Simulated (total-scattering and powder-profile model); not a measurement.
# The size of a TiH₂ particle from small-angle scattering

A sphere 1.6 nm across, with 307 atoms, was cut from crystalline TiH₂, and its scattering of X-rays was summed over all pairs of atoms. It lies in vacuum.

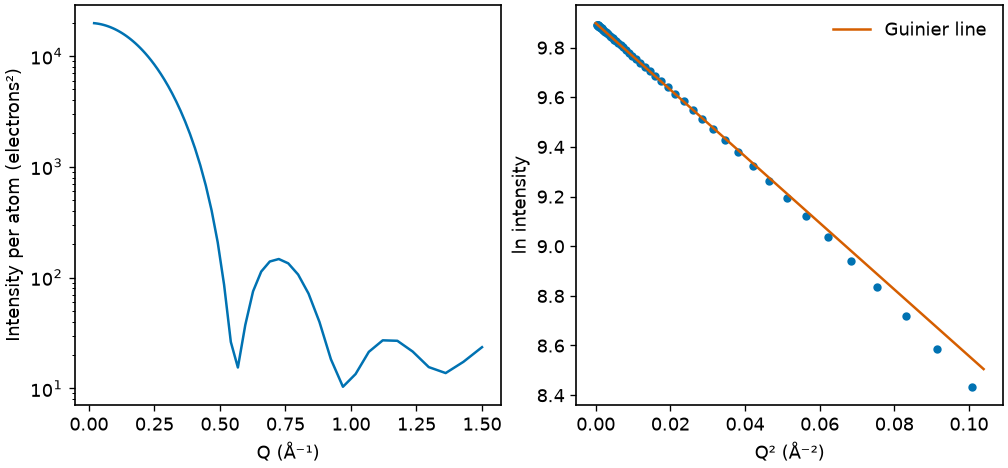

At small Q the intensity follows exp(−Q²R_g²/3). The slope of ln I against Q² is −13.4 Å², so R_g = √(3 × 13.4) = 6.3 Å; the atoms' positions give 6.2 Å. For a smooth sphere R_g = √(3/5) R, 6.2 Å for the radius of 8 Å. The first minimum, at 0.57 Å⁻¹, tells the size too: a sphere has it where QR = 4.49, so R = 8.0 Å. The run says nothing on whether this crystal structure is the stable one.

Values given without a source come from calculations.
